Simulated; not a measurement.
**SnO: geometry relaxation (part 1 of 2)**

The run: geometry relaxation of SnO (P4/nmm, 4 atoms in the cell). Method and program: DFT LDA, scalar-relativistic, plane waves, PAW, no spin polarisation.

The structure derives from an entry of the Crystallography Open Database. It belongs to a series of runs on one base structure; here: relaxed at 8 GPa. Figures and captions count atoms from 1; the log counts them from 0 in places.

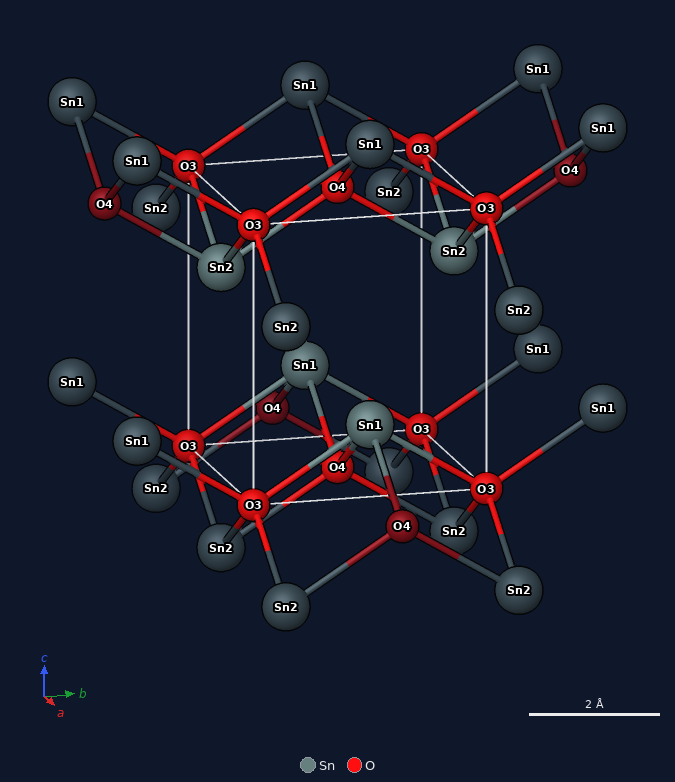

The input geometry (ball-and-stick view of the cell of the calculation, seen slightly off an axis; neighbours outside the cell are drawn fainter; atoms are numbered from 1 in the order of the input).

The input
```yaml
crystal:
  lattice:
    - [3.7258905422, 0.0, 0.0]
    - [0.0, 3.7258905422, 0.0]
    - [0.0, 0.0, 4.4627097025]
  atoms:
    - { symbol: Sn, position: [0.0, 0.5, 0.2576640257] }
    - { symbol: Sn, position: [0.5, 0.0, 0.7423359743] }
    - { symbol: O, position: [0.0, 0.0, 0.0] }
    - { symbol: O, position: [0.5, 0.5, 0.0] }
basis:
  ecutwfc: 420
kpoints:
  mp_grid: { grid: [12, 12, 10] }
hamiltonian:
  xc: lda
scf:
  occupations: { method: fermi_dirac, width: 0.15 }
output:
  forces: true
  stress: true
  eigenvalues: true
  write_density: true
  write_potential: true
  elf: true
  volumetric_format: npy
relax:
  adjacent_minimum: "off"
  f_tol: 0.001
  max_steps: 60
  cell: { stress_tol: 0.02, p_target: 8.0 }
```

Launch command:
```bash
dft run input.yaml --threads 1 --pin off --max-ram 3072MiB --backend cpu --events-out ev --progress --plain --runs-dir out
```

What the program printed
```
Engine: dft, x86_64-unknown-linux-gnu
Pseudopotentials: kind: paw
Pseudopotential: Sn, paw, valence charge 14, recommended cutoff 420 eV (normal), Sn.paw
Pseudopotential: O, paw, valence charge 6, recommended cutoff 420 eV (normal), O.paw
Functional definition: SPW92
  exchange = slater_x
  correlation = pw_c
Crystal: 4 atoms, lattice volume = 61.952 Å³
Basis set: ecut = 420 eV, 1215 PW (Γ)
Bands: 24, of which v1, the nominal top of the filled ones, is band 20 counted from 1 (19 counted from 0)
Symmetry: 16 space group operations
Space group: P4/nmm (ITA 129), of the structure as read, at distance tolerance 4.0e-5 Å
k-points: 168 of 1440
Non-local potential: Sn, projectors of the file, l = 0: 2, l = 1: 2, l = 2: 2, l = 3: 2
Non-local potential: O, projectors of the file, l = 0: 2, l = 1: 2, l = 2: 1
PAW form: soft (Blöchl's): semilocal exchange-correlation on the pseudo side does not see the compensation charge
PAW frozen core: Sn, regenerated for the run's functional, and the local potential with it (the file was generated under x = pbe(κ = 0.804, μ = 0.2195149727645171), c = pbe(β = 0.06672455060314922))
PAW frozen core: O, regenerated for the run's functional, and the local potential with it (the file was generated under x = pbe(κ = 0.804, μ = 0.2195149727645171), c = pbe(β = 0.06672455060314922))
PAW one-centre angular grid: Sn, 590 points (default); XC on 64 Gauss nodes
PAW one-centre angular grid: O, 110 points (default); XC on 64 Gauss nodes
Initial density: superposition of atomic densities (neutral atoms: chi_scale 0, normalization atom), corrected by the library's trained network
Initial wavefunctions: pseudopotential atomic-orbital guess
Functional: x = slater, c = lda
SCF iter   1: F=—  HF=-12869.836678 eV  |F-HF|=—  |Δ(HF+E_count)|=         —  Δρ=1.68e-2  dr2=1.40e-1  ethr=1.77e-3  ⟨swp⟩=5.5  Hψ=17378  notcnv=0
preconditioner: auto → Kerker (q_TF=auto, 2.536 Å⁻¹)  [metal: Δε(μ)=0.022 eV  Ē_g=18.278 eV  σ=0.150 eV  W_gap=0.04  n_scr=18 (ndim 8)  ℏωp=29.8 eV  f_vac=0.001  D(μ)=0.34/eV (n_scr^D=0)]
SCF iter   2: F=—  HF=-12869.801131 eV  |F-HF|=—  |Δ(HF+E_count)|=   3.55e-2  Δρ=4.61e-3  dr2=6.29e-3  ethr=3.51e-4  ⟨swp⟩=2.1  Hψ=6759  notcnv=0
SCF iter   3: F=—  HF=-12869.799448 eV  |F-HF|=—  |Δ(HF+E_count)|=   1.68e-3  Δρ=2.26e-3  dr2=2.02e-3  ethr=1.57e-5  ⟨swp⟩=2.4  Hψ=7471  notcnv=0
SCF iter   4: F=—  HF=-12869.798788 eV  |F-HF|=—  |Δ(HF+E_count)|=   6.60e-4  Δρ=3.78e-4  dr2=1.68e-4  ethr=5.06e-6  ⟨swp⟩=2.1  Hψ=7267  notcnv=0
SCF iter   5: F=—  HF=-12869.798759 eV  |F-HF|=—  |Δ(HF+E_count)|=   2.88e-5  Δρ=1.54e-4  dr2=3.38e-5  ethr=4.20e-7  ⟨swp⟩=2.0  Hψ=7259  notcnv=0
SCF iter   6: F=—  HF=-12869.798752 eV  |F-HF|=—  |Δ(HF+E_count)|=   6.70e-6  Δρ=3.45e-5  dr2=1.42e-6  ethr=8.46e-8  ⟨swp⟩=2.9  Hψ=7162  notcnv=0
SCF iter   7: F=-12869.798752 eV  HF=-12869.798752 eV  |F-HF|=2.26e-9  |Δ(HF+E_count)|=   2.72e-7  Δρ=5.32e-6  dr2=1.15e-8  ethr=2.50e-10  ⟨swp⟩=7.8  Hψ=29262  notcnv=0
SCF 1 converged in 7 iterations: F = -12869.798752 eV  dr2 = 1.15e-8
  greatest PAW one-centre occupation: 0.995 electrons in one spin orbital (limit 2), on the Sn atom at site 1 (counted from 0), in its partial waves of l = 2
relax step   1: F+E_penalty+E_count = -12869.79875177 eV  Δ(F+E_penalty+E_count) = +0.000e0 eV  max|allowed force component| = 1.276e-4 eV/Å  Δτ_max = 0.0000 Å  P = +2.998 GPa  Ω = 61.952 Å³  (7 SCF iters, dr2 threshold 1.00e-7 eV, accepted)
Crystal: 4 atoms, lattice volume = 56.426 Å³
Basis set: ecut = 420 eV, 1119 PW (Γ)
Initial density: handed on by an earlier stage of this run
Initial wavefunctions: those handed on with the density
iter 1 solved again at ethr=1.15e-4 eV; its pass at ethr=3.10e-3 eV (dr2=4.59e-2 eV) is discarded
SCF iter   1: F=—  HF=-12869.592487 eV  |F-HF|=—  |Δ(HF+E_count)|=         —  Δρ=9.26e-3  dr2=4.78e-2  ethr=1.15e-4  ⟨swp⟩=2.0  Hψ=23507  notcnv=0
preconditioner: auto → Kerker (q_TF=auto, 2.576 Å⁻¹)  [metal: Δε(μ)=0.033 eV  Ē_g=18.565 eV  σ=0.150 eV  W_gap=0.05  n_scr=18 (ndim 8)  ℏωp=31.3 eV  f_vac=0.000  D(μ)=0.42/eV (n_scr^D=0)]
SCF iter   2: F=—  HF=-12869.581754 eV  |F-HF|=—  |Δ(HF+E_count)|=   1.07e-2  Δρ=5.19e-3  dr2=1.88e-2  ethr=1.15e-4  ⟨swp⟩=1.1  Hψ=4323  notcnv=0
SCF iter   3: F=—  HF=-12869.575769 eV  |F-HF|=—  |Δ(HF+E_count)|=   5.99e-3  Δρ=9.83e-4  dr2=1.20e-3  ethr=4.69e-5  ⟨swp⟩=2.5  Hψ=7011  notcnv=0
SCF iter   4: F=—  HF=-12869.575415 eV  |F-HF|=—  |Δ(HF+E_count)|=   3.54e-4  Δρ=3.78e-4  dr2=1.48e-4  ethr=3.01e-6  ⟨swp⟩=2.7  Hψ=7481  notcnv=0
SCF iter   5: F=—  HF=-12869.575366 eV  |F-HF|=—  |Δ(HF+E_count)|=   4.86e-5  Δρ=1.89e-4  dr2=1.43e-5  ethr=3.71e-7  ⟨swp⟩=2.2  Hψ=5171  notcnv=0
SCF iter   6: F=—  HF=-12869.575363 eV  |F-HF|=—  |Δ(HF+E_count)|=   2.93e-6  Δρ=8.78e-5  dr2=4.95e-6  ethr=3.57e-8  ⟨swp⟩=2.0  Hψ=5727  notcnv=0
SCF iter   7: F=—  HF=-12869.575362 eV  |F-HF|=—  |Δ(HF+E_count)|=   1.02e-6  Δρ=2.60e-5  dr2=4.79e-7  ethr=1.24e-8  ⟨swp⟩=2.2  Hψ=5011  notcnv=0
SCF iter   8: F=-12869.575362 eV  HF=-12869.575362 eV  |F-HF|=1.57e-8  |Δ(HF+E_count)|=   1.12e-7  Δρ=7.03e-6  dr2=2.80e-8  ethr=1.00e-9  ⟨swp⟩=9.8  Hψ=28577  notcnv=0
SCF 2 converged in 8 iterations: F = -12869.575362 eV  dr2 = 2.80e-8
relax step   2: F+E_penalty+E_count = -12869.57536197 eV  Δ(F+E_penalty+E_count) = +2.234e-1 eV  max|allowed force component| = 5.809e-1 eV/Å  Δτ_max = 0.0926 Å  P = +9.578 GPa  Ω = 56.426 Å³  energy of the carried Pulay correction = +2.554e-2 eV  (8 SCF iters, dr2 threshold 4.00e-7 eV, accepted)
Crystal: 4 atoms, lattice volume = 58.622 Å³
Basis set: ecut = 420 eV, 1167 PW (Γ)
iter 1 solved again at ethr=3.06e-5 eV; its pass at ethr=3.10e-3 eV (dr2=1.22e-2 eV) is discarded
SCF iter   1: F=—  HF=-12869.712093 eV  |F-HF|=—  |Δ(HF+E_count)|=         —  Δρ=5.03e-3  dr2=1.24e-2  ethr=3.06e-5  ⟨swp⟩=2.0  Hψ=23780  notcnv=0
preconditioner: auto → Kerker (q_TF=auto, 2.560 Å⁻¹)  [metal: Δε(μ)=0.017 eV  Ē_g=18.591 eV  σ=0.150 eV  W_gap=0.03  n_scr=18 (ndim 8)  ℏωp=30.7 eV  f_vac=0.000  D(μ)=0.38/eV (n_scr^D=0)]
SCF iter   2: F=—  HF=-12869.708886 eV  |F-HF|=—  |Δ(HF+E_count)|=   3.21e-3  Δρ=2.63e-3  dr2=3.89e-3  ethr=3.06e-5  ⟨swp⟩=2.0  Hψ=6969  notcnv=0
SCF iter   3: F=—  HF=-12869.707584 eV  |F-HF|=—  |Δ(HF+E_count)|=   1.30e-3  Δρ=5.56e-4  dr2=3.78e-4  ethr=9.72e-6  ⟨swp⟩=2.8  Hψ=7750  notcnv=0
SCF iter   4: F=—  HF=-12869.707487 eV  |F-HF|=—  |Δ(HF+E_count)|=   9.72e-5  Δρ=3.44e-4  dr2=6.01e-5  ethr=9.46e-7  ⟨swp⟩=2.8  Hψ=6969  notcnv=0
SCF iter   5: F=—  HF=-12869.707468 eV  |F-HF|=—  |Δ(HF+E_count)|=   1.85e-5  Δρ=1.41e-4  dr2=1.52e-5  ethr=1.50e-7  ⟨swp⟩=2.0  Hψ=5688  notcnv=0
SCF iter   6: F=—  HF=-12869.707464 eV  |F-HF|=—  |Δ(HF+E_count)|=   3.82e-6  Δρ=3.11e-5  dr2=9.30e-7  ethr=3.80e-8  ⟨swp⟩=2.0  Hψ=5035  notcnv=0
SCF iter   7: F=-12869.707464 eV  HF=-12869.707464 eV  |F-HF|=3.28e-9  |Δ(HF+E_count)|=   1.32e-7  Δρ=5.47e-6  dr2=2.28e-8  ethr=1.00e-9  ⟨swp⟩=10.9  Hψ=32136  notcnv=0
SCF 3 converged in 7 iterations: F = -12869.707464 eV  dr2 = 2.28e-8
relax step   3: F+E_penalty+E_count = -12869.70746410 eV  Δ(F+E_penalty+E_count) = -1.321e-1 eV  max|allowed force component| = 3.711e-2 eV/Å  Δτ_max = 0.0510 Å  P = +7.455 GPa  Ω = 58.622 Å³  energy of the carried Pulay correction = +1.512e-2 eV  (7 SCF iters, dr2 threshold 4.00e-7 eV, accepted)
Crystal: 4 atoms, lattice volume = 58.389 Å³
iter 1 solved again at ethr=2.10e-7 eV; its pass at ethr=3.10e-3 eV (dr2=8.40e-5 eV) is discarded
SCF iter   1: F=—  HF=-12869.697648 eV  |F-HF|=—  |Δ(HF+E_count)|=         —  Δρ=3.14e-4  dr2=7.56e-5  ethr=2.10e-7  ⟨swp⟩=3.0  Hψ=23460  notcnv=0
preconditioner: auto → Kerker (q_TF=auto, 2.562 Å⁻¹)  [metal: Δε(μ)=0.044 eV  Ē_g=18.562 eV  σ=0.150 eV  W_gap=0.07  n_scr=18 (ndim 8)  ℏωp=30.7 eV  f_vac=0.000  D(μ)=0.38/eV (n_scr^D=0)]
SCF iter   2: F=—  HF=-12869.697634 eV  |F-HF|=—  |Δ(HF+E_count)|=   1.36e-5  Δρ=1.87e-4  dr2=3.33e-5  ethr=1.89e-7  ⟨swp⟩=1.0  Hψ=4033  notcnv=0
SCF iter   3: F=—  HF=-12869.697625 eV  |F-HF|=—  |Δ(HF+E_count)|=   9.69e-6  Δρ=4.40e-5  dr2=2.30e-6  ethr=8.32e-8  ⟨swp⟩=2.9  Hψ=7239  notcnv=0
SCF iter   4: F=-12869.697624 eV  HF=-12869.697624 eV  |F-HF|=2.19e-7  |Δ(HF+E_count)|=   6.63e-7  Δρ=2.01e-5  dr2=3.19e-7  ethr=1.00e-9  ⟨swp⟩=8.0  Hψ=29303  notcnv=0
SCF 4 converged in 4 iterations: F = -12869.697624 eV  dr2 = 3.19e-7
relax step   4: F+E_penalty+E_count = -12869.69762375 eV  Δ(F+E_penalty+E_count) = +9.840e-3 eV  max|allowed force component| = 3.684e-2 eV/Å  Δτ_max = 0.0031 Å  P = +7.789 GPa  Ω = 58.389 Å³  energy of the carried Pulay correction = +1.619e-2 eV  (4 SCF iters, dr2 threshold 4.00e-7 eV, accepted)
Crystal: 4 atoms, lattice volume = 58.298 Å³
iter 1 solved again at ethr=5.56e-8 eV; its pass at ethr=3.10e-3 eV (dr2=2.22e-5 eV) is discarded
SCF iter   1: F=—  HF=-12869.693701 eV  |F-HF|=—  |Δ(HF+E_count)|=         —  Δρ=2.75e-4  dr2=2.45e-5  ethr=5.56e-8  ⟨swp⟩=3.0  Hψ=23737  notcnv=0
preconditioner: auto → Kerker (q_TF=auto, 2.562 Å⁻¹)  [metal: Δε(μ)=0.041 eV  Ē_g=18.571 eV  σ=0.150 eV  W_gap=0.07  n_scr=18 (ndim 8)  ℏωp=30.8 eV  f_vac=0.000  D(μ)=0.38/eV (n_scr^D=0)]
SCF iter   2: F=—  HF=-12869.693698 eV  |F-HF|=—  |Δ(HF+E_count)|=   3.47e-6  Δρ=1.60e-4  dr2=1.18e-5  ethr=5.56e-8  ⟨swp⟩=1.0  Hψ=4032  notcnv=0
SCF iter   3: F=—  HF=-12869.693695 eV  |F-HF|=—  |Δ(HF+E_count)|=   2.63e-6  Δρ=2.95e-5  dr2=7.86e-7  ethr=2.96e-8  ⟨swp⟩=2.0  Hψ=5343  notcnv=0
SCF iter   4: F=-12869.693695 eV  HF=-12869.693695 eV  |F-HF|=8.70e-8  |Δ(HF+E_count)|=   1.73e-7  Δρ=1.07e-5  dr2=1.06e-7  ethr=1.00e-9  ⟨swp⟩=10.4  Hψ=31650  notcnv=0
SCF 5 converged in 4 iterations: F = -12869.693695 eV  dr2 = 1.06e-7
relax step   5: F+E_penalty+E_count = -12869.69369463 eV  Δ(F+E_penalty+E_count) = +3.929e-3 eV  max|allowed force component| = 6.571e-4 eV/Å  Δτ_max = 0.0000 Å  P = +7.993 GPa  Ω = 58.298 Å³  energy of the carried Pulay correction = +1.658e-2 eV  (4 SCF iters, dr2 threshold 4.00e-7 eV, accepted)
Initial wavefunctions: pseudopotential atomic-orbital guess (no wavefunctions were taken with the density)
iter 1 solved again at ethr=1.60e-7 eV; its pass at ethr=3.10e-3 eV (dr2=6.40e-5 eV) is discarded
SCF iter   1: F=—  HF=-12869.681041 eV  |F-HF|=—  |Δ(HF+E_count)|=         —  Δρ=4.74e-4  dr2=1.97e-5  ethr=1.60e-7  ⟨swp⟩=3.1  Hψ=27447  notcnv=0
preconditioner: auto → Kerker (q_TF=auto, 2.562 Å⁻¹)  [metal: Δε(μ)=0.041 eV  Ē_g=18.572 eV  σ=0.150 eV  W_gap=0.07  n_scr=18 (ndim 8)  ℏωp=30.8 eV  f_vac=0.000  D(μ)=0.38/eV (n_scr^D=0)]
SCF iter   2: F=—  HF=-12869.681040 eV  |F-HF|=—  |Δ(HF+E_count)|=   1.09e-6  Δρ=2.28e-4  dr2=5.32e-6  ethr=4.92e-8  ⟨swp⟩=2.0  Hψ=5694  notcnv=0
SCF iter   3: F=—  HF=-12869.681041 eV  |F-HF|=—  |Δ(HF+E_count)|=   1.51e-6  Δρ=9.10e-5  dr2=6.89e-7  ethr=1.33e-8  ⟨swp⟩=1.0  Hψ=4032  notcnv=0
SCF iter   4: F=—  HF=-12869.681041 eV  |F-HF|=—  |Δ(HF+E_count)|=   1.50e-8  Δρ=3.21e-6  dr2=4.47e-9  ethr=1.72e-9  ⟨swp⟩=2.4  Hψ=5395  notcnv=0
SCF iter   5: F=—  HF=-12869.681041 eV  |F-HF|=—  |Δ(HF+E_count)|=   1.85e-9  Δρ=6.82e-7  dr2=4.27e-10  ethr=1.12e-11  ⟨swp⟩=3.0  Hψ=7765  notcnv=0
SCF iter   6: F=—  HF=-12869.681041 eV  |F-HF|=—  |Δ(HF+E_count)|=  1.53e-10  Δρ=2.81e-7  dr2=5.94e-11  ethr=1.07e-12  ⟨swp⟩=2.0  Hψ=7339  notcnv=0
SCF iter   7: F=—  HF=-12869.681041 eV  |F-HF|=—  |Δ(HF+E_count)|=  2.18e-11  Δρ=8.38e-8  dr2=6.78e-12  ethr=1.00e-12  ⟨swp⟩=5.2  Hψ=19676  notcnv=0
SCF iter   8: F=-12869.681041 eV  HF=-12869.681041 eV  |F-HF|=3.64e-12  |Δ(HF+E_count)|=  3.64e-12  Δρ=2.38e-8  dr2=6.32e-13  ethr=1.00e-12  ⟨swp⟩=5.9  Hψ=16545  notcnv=0
SCF 6 converged in 8 iterations: F = -12869.681041 eV  dr2 = 6.32e-13
relax step   6: F+E_penalty+E_count = -12869.68104122 eV  Δ(F+E_penalty+E_count) = +1.265e-2 eV  max|allowed force component| = 1.806e-3 eV/Å  Δτ_max = 0.0000 Å  P = +7.693 GPa  Ω = 58.298 Å³  stress off target by 3.80e-1 GPa  SCF on the basis re-selected at this cell (its energy is not comparable with the rows above)  (8 SCF iters)
basis re-selected at this cell: Δ(F+E_penalty+E_count) = +1.265e-2 eV, ΔP = -0.301 GPa vs the last step (what re-selecting the basis moved, of the pressure what is left beyond the Pulay correction that the steps carried, after the strain that the cell walked since its last selection, with what the two solves' SCF thresholds leave and, on support functions, any second-order correction that the steps lacked; it is no measure of the basis error at this ecutwfc). This SCF's stress stands 3.80e-1 GPa from its target on what of the cell is left free (relax.cell.stress_tol is 2.00e-2 GPa) and its largest allowed force component is 1.81e-3 eV/Å (relax.f_tol is 1.00e-3 eV/Å): not within both, so this SCF does not close the relaxation
Crystal: 4 atoms, lattice volume = 58.097 Å³
Basis set: ecut = 420 eV, 1159 PW (Γ)
iter 1 solved again at ethr=1.59e-7 eV; its pass at ethr=3.10e-3 eV (dr2=6.36e-5 eV) is discarded
SCF iter   1: F=—  HF=-12869.672183 eV  |F-HF|=—  |Δ(HF+E_count)|=         —  Δρ=2.77e-4  dr2=5.72e-5  ethr=1.59e-7  ⟨swp⟩=3.1  Hψ=22680  notcnv=0
preconditioner: auto → Kerker (q_TF=auto, 2.564 Å⁻¹)  [metal: Δε(μ)=0.044 eV  Ē_g=18.582 eV  σ=0.150 eV  W_gap=0.07  n_scr=18 (ndim 8)  ℏωp=30.8 eV  f_vac=0.000  D(μ)=0.38/eV (n_scr^D=0)]
SCF iter   2: F=—  HF=-12869.672172 eV  |F-HF|=—  |Δ(HF+E_count)|=   1.10e-5  Δρ=1.61e-4  dr2=2.52e-5  ethr=1.43e-7  ⟨swp⟩=1.0  Hψ=4052  notcnv=0
SCF iter   3: F=—  HF=-12869.672164 eV  |F-HF|=—  |Δ(HF+E_count)|=   7.34e-6  Δρ=5.00e-5  dr2=2.14e-6  ethr=6.31e-8  ⟨swp⟩=2.8  Hψ=7123  notcnv=0
SCF iter   4: F=—  HF=-12869.672164 eV  |F-HF|=—  |Δ(HF+E_count)|=   6.09e-7  Δρ=2.46e-5  dr2=5.23e-7  ethr=5.34e-9  ⟨swp⟩=2.3  Hψ=6235  notcnv=0
SCF iter   5: F=-12869.672164 eV  HF=-12869.672164 eV  |F-HF|=2.04e-8  |Δ(HF+E_count)|=   1.30e-7  Δρ=1.02e-5  dr2=3.90e-8  ethr=9.02e-10  ⟨swp⟩=10.5  Hψ=28687  notcnv=0
SCF 7 converged in 5 iterations: F = -12869.672164 eV  dr2 = 3.90e-8
relax step   7: F+E_penalty+E_count = -12869.67216358 eV  Δ(F+E_penalty+E_count) = +8.878e-3 eV  max|allowed force component| = 5.258e-4 eV/Å  Δτ_max = 0.0027 Å  P = +8.002 GPa  Ω = 58.097 Å³  energy of the carried Pulay correction = +9.266e-4 eV  (5 SCF iters, dr2 threshold 3.61e-7 eV, accepted)
iter 1 solved again at ethr=7.12e-8 eV; its pass at ethr=3.10e-3 eV (dr2=2.85e-5 eV) is discarded
SCF iter   1: F=—  HF=-12869.671313 eV  |F-HF|=—  |Δ(HF+E_count)|=         —  Δρ=2.92e-5  dr2=8.10e-8  ethr=7.12e-8  ⟨swp⟩=3.2  Hψ=28015  notcnv=0
preconditioner: auto → Kerker (q_TF=auto, 2.564 Å⁻¹)  [metal: Δε(μ)=0.043 eV  Ē_g=18.584 eV  σ=0.150 eV  W_gap=0.07  n_scr=18 (ndim 8)  ℏωp=30.8 eV  f_vac=0.000  D(μ)=0.38/eV (n_scr^D=0)]
SCF iter   2: F=—  HF=-12869.671314 eV  |F-HF|=—  |Δ(HF+E_count)|=   4.40e-7  Δρ=1.58e-5  dr2=3.39e-8  ethr=2.02e-10  ⟨swp⟩=2.4  Hψ=7512  notcnv=0
SCF iter   3: F=—  HF=-12869.671314 eV  |F-HF|=—  |Δ(HF+E_count)|=   5.18e-9  Δρ=4.76e-6  dr2=1.07e-8  ethr=8.48e-11  ⟨swp⟩=2.0  Hψ=5124  notcnv=0
SCF iter   4: F=—  HF=-12869.671314 eV  |F-HF|=—  |Δ(HF+E_count)|=   1.90e-9  Δρ=1.17e-6  dr2=2.01e-9  ethr=2.66e-11  ⟨swp⟩=2.0  Hψ=4826  notcnv=0
SCF iter   5: F=—  HF=-12869.671314 eV  |F-HF|=—  |Δ(HF+E_count)|=  4.77e-10  Δρ=6.56e-7  dr2=1.88e-10  ethr=5.03e-12  ⟨swp⟩=2.2  Hψ=5401  notcnv=0
SCF iter   6: F=—  HF=-12869.671314 eV  |F-HF|=—  |Δ(HF+E_count)|=  5.46e-11  Δρ=1.50e-7  dr2=1.06e-11  ethr=1.00e-12  ⟨swp⟩=2.5  Hψ=5788  notcnv=0
SCF iter   7: F=-12869.671314 eV  HF=-12869.671314 eV  |F-HF|=7.28e-12  |Δ(HF+E_count)|=  1.82e-12  Δρ=4.30e-8  dr2=8.70e-13  ethr=1.00e-12  ⟨swp⟩=6.1  Hψ=17553  notcnv=0
SCF 8 converged in 7 iterations: F = -12869.671314 eV  dr2 = 8.70e-13
relax step   8: F+E_penalty+E_count = -12869.67131382 eV  Δ(F+E_penalty+E_count) = +8.498e-4 eV  max|allowed force component| = 7.527e-4 eV/Å  Δτ_max = 0.0000 Å  P = +7.992 GPa  Ω = 58.097 Å³  stress off target by 2.56e-2 GPa  SCF on the basis re-selected at this cell (its energy is not comparable with the rows above)  (7 SCF iters)
basis re-selected at this cell: Δ(F+E_penalty+E_count) = +8.498e-4 eV, ΔP = -0.010 GPa vs the last step (what re-selecting the basis moved, of the pressure what is left beyond the Pulay correction that the steps carried, after the strain that the cell walked since its last selection, with what the two solves' SCF thresholds leave and, on support functions, any second-order correction that the steps lacked; it is no measure of the basis error at this ecutwfc). This SCF's stress stands 2.56e-2 GPa from its target on what of the cell is left free (relax.cell.stress_tol is 2.00e-2 GPa) and its largest allowed force component is 7.53e-4 eV/Å (relax.f_tol is 1.00e-3 eV/Å): not within both, so this SCF does not close the relaxation
Crystal: 4 atoms, lattice volume = 58.088 Å³
iter 1 solved again at ethr=5.81e-10 eV; its pass at ethr=3.10e-3 eV (dr2=2.32e-7 eV) is discarded
```

The LDA cell relaxation behind this (4 atoms in its input) needed 2.2 min (wall time) on one thread of Intel Xeon at 2.7 GHz, with a peak memory of 0.5 GiB. The host was shared with other jobs. The program was a development build.
